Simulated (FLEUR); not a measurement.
## PtSe2: 5 runs along one coordinate

System: PtSe2 (P-3m1, 3 atoms in the cell).
Method: Kohn-Sham DFT of a periodic cell, PW91, all-electron, no spin polarisation (FLEUR MaX-R8.1 (patched build s14)).

The 5 runs differ only in the geometry, by an even scaling of the cell at fixed fractional positions. The structure derives from an entry of the Crystallography Open Database.

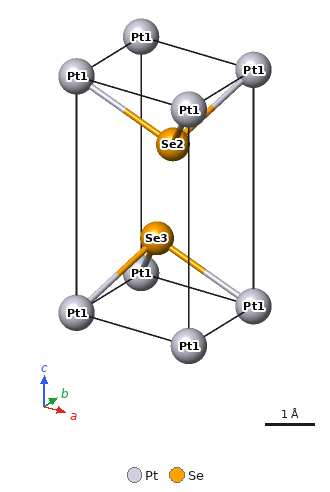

Figure 1. The structure of run 3 (ball-and-stick view of the cell of the calculation, seen slightly off an axis; atoms are numbered from 1 in the order of the input).

### Input of run 3
```
<?xml version="1.0" encoding="UTF-8" standalone="no"?>
<fleurInput fleurInputVersion="0.39">
   <comment>
      PtSe2                                                                                               
   </comment>
   <calculationSetup>
      <cutoffs Kmax="4.49" Gmax="13.9" GmaxXC="13.9" numbands="0"/>
      <scfLoop itmax="60" minDistance="0.00001" maxIterBroyd="15" imix="Anderson" alpha="0.05" precondParam="0.0" spinf="2.0"/>
      <coreElectrons ctail="T" frcor="F" kcrel="0" coretail_lmax="0"/>
      <xcFunctional name="pw91" relativisticCorrections="F"/>
      <magnetism jspins="1"/>
      <soc l_soc="F" theta="0.0" phi="0.0" spav="F"/>
      <expertModes spex="0" secvar="F"/>
      <geometryOptimization l_f="F" forcealpha="1.0" forcemix="BFGS" epsdisp="0.00001" epsforce="0.00001"/>
      <ldaU l_linMix="F" mixParam="0.05" spinf="1.0"/>
   </calculationSetup>
   <cell>
      <bzIntegration valenceElectrons="50.0" mode="hist" fermiSmearingEnergy="0.00183747">
         <kPointListSelection listName="default-1"/>
         <!-- k-points included here -->
         <xi:include xmlns:xi="http://www.w3.org/2001/XInclude" href="kpts.xml"> </xi:include>
      </bzIntegration>
      <!-- symmetry operations included here -->
      <xi:include xmlns:xi="http://www.w3.org/2001/XInclude" href="sym.xml"> </xi:include>
      <bulkLattice scale="1.0000000000">
         <bravaisMatrix>
            <row-1>    7.0373400880104002     0.0000000000000000     0.0000000000000000</row-1>
            <row-2>   -3.5186700440052001     6.0945152913003797     0.0000000000000000</row-2>
            <row-3>    0.0000000000000000     0.0000000000000000     9.5657936427252004</row-3>
         </bravaisMatrix>
      </bulkLattice>
   </cell>
   <atomSpecies>
      <species name="Platinum (Pt)" element="Pt" atomicNumber="78">
         <mtSphere radius="2.39" gridPoints="813" logIncrement="0.016"/>
         <atomicCutoffs lmax="10" lnonsphr="8"/>
         <electronConfig flipSpins="F">
            <coreConfig>(1s1/2) (2s1/2) (2p1/2) (2p3/2) (3s1/2) (3p1/2) (3p3/2) (4s1/2) (3d3/2) (3d5/2) (4p1/2) (4p3/2) (4d3/2) (4d5/2) (4f5/2) (4f7/2)</coreConfig>
            <valenceConfig>(5s1/2) (5p1/2) (5p3/2) (6s1/2) (5d3/2) (5d5/2)</valenceConfig>
            <stateOccupation state="(6s1/2)" spinUp="0.500000" spinDown="0.500000"/>
            <stateOccupation state="(5d3/2)" spinUp="1.800000" spinDown="1.800000"/>
            <stateOccupation state="(5d5/2)" spinUp="2.700000" spinDown="2.700000"/>
         </electronConfig>
         <energyParameters s="6" p="6" d="5" f="5"/>
         <lo type="SCLO" l="0" n="5" eDeriv="0"/>
         <lo type="SCLO" l="1" n="5" eDeriv="0"/>
         <lo type="SCLO" l="1" n="5" eDeriv="1"/>
         <lo type="SCLO" l="2" n="5" eDeriv="2"/>
         <lo type="SCLO" l="3" n="5" eDeriv="2"/>
      </species>
      <species name="Selenium (Se)" element="Se" atomicNumber="34">
         <mtSphere radius="1.85" gridPoints="629" logIncrement="0.019"/>
         <atomicCutoffs lmax="8" lnonsphr="6"/>
         <electronConfig flipSpins="F">
            <coreConfig>(1s1/2) (2s1/2) (2p1/2) (2p3/2) (3s1/2) (3p1/2) (3p3/2)</coreConfig>
            <valenceConfig>(3d3/2) (3d5/2) (4s1/2) (4p1/2) (4p3/2)</valenceConfig>
            <stateOccupation state="(4p1/2)" spinUp="0.666667" spinDown="0.666667"/>
            <stateOccupation state="(4p3/2)" spinUp="1.333333" spinDown="1.333333"/>
         </electronConfig>
         <energyParameters s="4" p="4" d="4" f="4"/>
         <lo type="SCLO" l="2" n="3" eDeriv="0"/>
         <lo type="SCLO" l="0" n="4" eDeriv="2"/>
         <lo type="SCLO" l="1" n="4" eDeriv="2"/>
         <lo type="SCLO" l="3" n="4" eDeriv="2"/>
      </species>
   </atomSpecies>
   <atomGroups>
      <atomGroup species="Platinum (Pt)">
         <relPos label="                   1">.0000000000 .0000000000 .0000000000</relPos>
         <force calculate="T" relaxXYZ="TTT"/>
      </atomGroup>
      <atomGroup species="Selenium (Se)">
         <relPos label="                   2">-1.000/3.000 1.000/3.000 -1.000/4.000</relPos>
         <relPos label="                   3">1.000/3.000 -1.000/3.000 1.000/4.000</relPos>
         <force calculate="T" relaxXYZ="TTT"/>
      </atomGroup>
   </atomGroups>
   <output dos="F" band="F" slice="F">
      <checks vchk="F" cdinf="F"/>
      <bandDOS minEnergy="-.5*Htr" maxEnergy="0.5*Htr" sigma="0.015" storeEVData="T"/>
      <vacuumDOS vacdos="F" integ="F" star="F" nstars="0" locx1="0.0" locy1="0.0" locx2="0.0" locy2="0.0" nstm="0" tworkf="0.0"/>
      <unfoldingBand unfoldBand="F" supercellX="1" supercellY="1" supercellZ="1"/>
      <plotting iplot="0" polar="F">
         <plot TwoD="T" vec1="  1.0  0.0  0.0" vec2="  0.0  1.0  0.0" vec3="  0.0  0.0  1.0" zero="  0.0  0.0  0.0" file="plot"/>
      </plotting>
      <chargeDensitySlicing numkpt="0" minEigenval="0.0" maxEigenval="0.0" nnne="0" pallst="F"/>
      <specialOutput eonly="F"/>
      <magneticCircularDichroism mcd="F" energyLo="-10.0" energyUp="0.0"/>
   </output>
  <!-- We include the file relax.xml here to enable relaxations (see documentation) -->
  <xi:include xmlns:xi="http://www.w3.org/2001/XInclude" href="relax.xml"> <xi:fallback/> </xi:include>
</fleurInput>
```

Command:
```bash
inpgen -f crystal.txt -profile fastHighL; fleur
```

Lattice vectors (Å) and fractional positions of run 3:
```
   3.724000    0.000000    0.000000
  -1.862000    3.225079    0.000000
   0.000000    0.000000    5.062000
Pt  0.000000  0.000000  0.000000
Se  0.666667  0.333333  0.750000
Se  0.333333  0.666667  0.250000
```

Run 4 has the same physical settings and fractional positions; its lattice vectors (Å) are:
```
   3.773006    0.000000    0.000000
  -1.886503    3.267519    0.000000
   0.000000    0.000000    5.128613
```

### Results, with one run withheld

```csv
run,volume per atom (Å³),"free energy per atom, from the lowest run given (meV)"
1,19.049,118.77
2,19.455,78.92
3,20.265,25.29
4,21.076,?
5,21.481,0.00
```

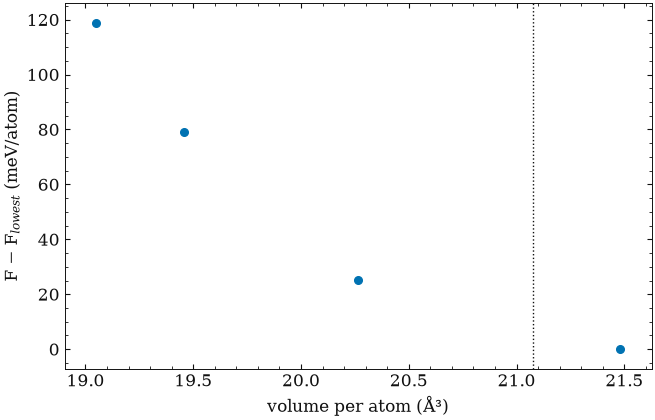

Figure 2. Free energy per atom of the runs given; the dotted line marks run 4.

What should run 4 give?

A quadratic polynomial in V^(−2/3) (the Birch–Murnaghan form), fitted to the 4 runs given, misses them by at most 0.13 meV per atom. With x = V^(−2/3) − 0.13560 Å⁻², it reads F = 37.696 + 12714 x + 1.0697e+06 x² (meV per atom). At run 4 it gives 2.03 meV per atom, and the run itself gives 1.96. The fit has its minimum at 21.419 Å³ per atom, where V d²F/dV² gives 120 GPa. Cell shape and fractional positions are held, so this is the stiffness under even scaling; the relaxed bulk modulus wasn't computed and can be far lower in a crystal of layers, chains or molecules like this one.

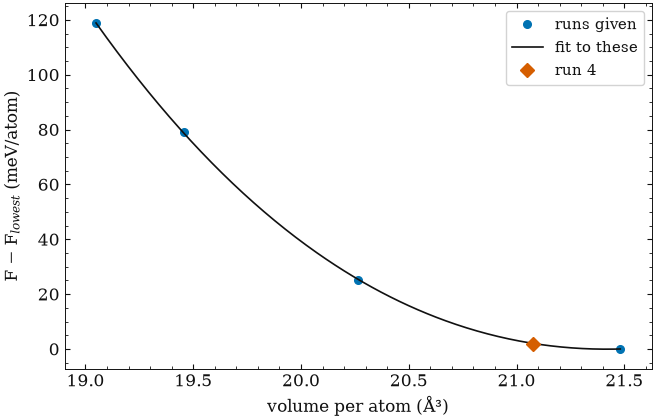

Figure 3. The fit and the withheld run.

### Output (run 4)
```
Welcome to FLEUR        (www.flapw.de)
      MaX-Release 8.1          (www.max-centre.eu)

 ========== k-point set info ==========
 Selected k-point list: default-1
 k-point list type: mesh
 8 x 8 x 5
 Number of k points: 40

 ------------Calculation Setup---------------------------
 Number of OMP-threads    :            1
 Number of basis functions:          767
 Approximate size of matrices (H+S) per k-point:         0.009 GB
 --------------------------------------------------------

 Iteration:     1   Distance:      14.05135722 me/bohr^3

 Iteration:     2   Distance:      11.77534720 me/bohr^3

 Iteration:     3   Distance:       5.96339823 me/bohr^3

 Iteration:     4   Distance:       2.94939271 me/bohr^3

 Iteration:     5   Distance:       1.44184520 me/bohr^3

 Iteration:     6   Distance:       0.45796383 me/bohr^3

 Iteration:     7   Distance:       0.34013438 me/bohr^3

 Iteration:     8   Distance:       0.07819981 me/bohr^3

 Iteration:     9   Distance:       0.03186310 me/bohr^3

 Iteration:    10   Distance:       0.01344427 me/bohr^3

 Iteration:    11   Distance:       0.00196030 me/bohr^3

 Iteration:    12   Distance:       0.00176065 me/bohr^3

 Iteration:    13   Distance:       0.00050553 me/bohr^3

 Iteration:    14   Distance:       0.00010290 me/bohr^3

 Iteration:    15   Distance:       0.00007467 me/bohr^3

 Iteration:    16   Distance:       0.00007053 me/bohr^3

 Iteration:    17   Distance:       0.00004130 me/bohr^3

 Iteration:    18   Distance:       0.00001149 me/bohr^3

 Iteration:    19   Distance:       0.00000342 me/bohr^3

 ********************************************************************
 Run finished successfully
 Stop message:
   all done
 ********************************************************************
```

Notes: Spin–orbit coupling is left out, which matters for Pt.

Cost: 5 timed runs behind this (PW91 equation of state; inputs of 3 atoms) took 52 to 61 s of wall time each (median 57 s), on one thread of AMD EPYC 9B45 (Zen 5). The hosts were shared, so the times are rough.
